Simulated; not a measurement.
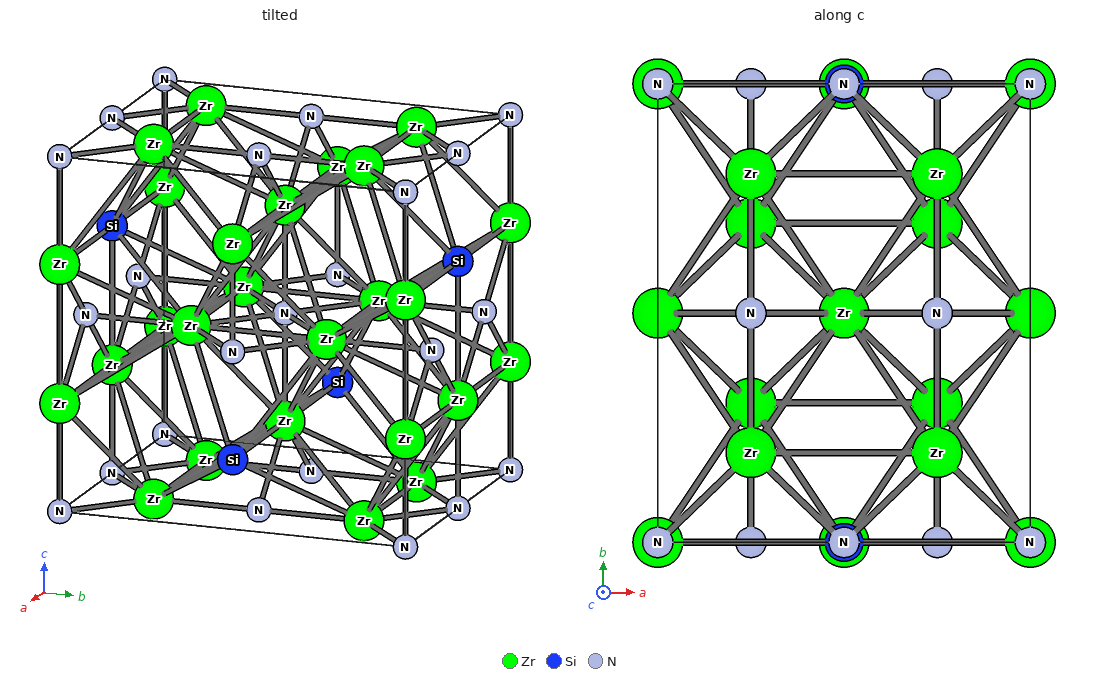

The image is a ball-and-stick drawing of a crystal, viewed slightly off an axis and along the c axis. The edges of the conventional unit cell are marked.

Chemical formula Zr₇SiN₄. Symmetry: Imm2 (No. 44), body-centred orthorhombic lattice. Counting shared atoms by their share gives 14 Zr, 2 Si, 8 N, or 24 atoms. Counting contacts within bonding distance, the coordination numbers are Zr 14, Si 11 and N 5 to 6 (mean 5.2).

The initial geometry was a structure listed in the Materials Project, with elements exchanged, so it need not be a known form of the compound. Earlier steps of the study may have refined or changed the cell and positions. It was set up as input for a calculation with the program.

Run time: the r2SCAN cell relaxation behind this (12 atoms in its input) was stopped at its time limit after 4 min of wall time on 2 threads of Arm Neoverse V2, with a peak memory of 1.6 GiB. The host was shared, and the program was a development build.
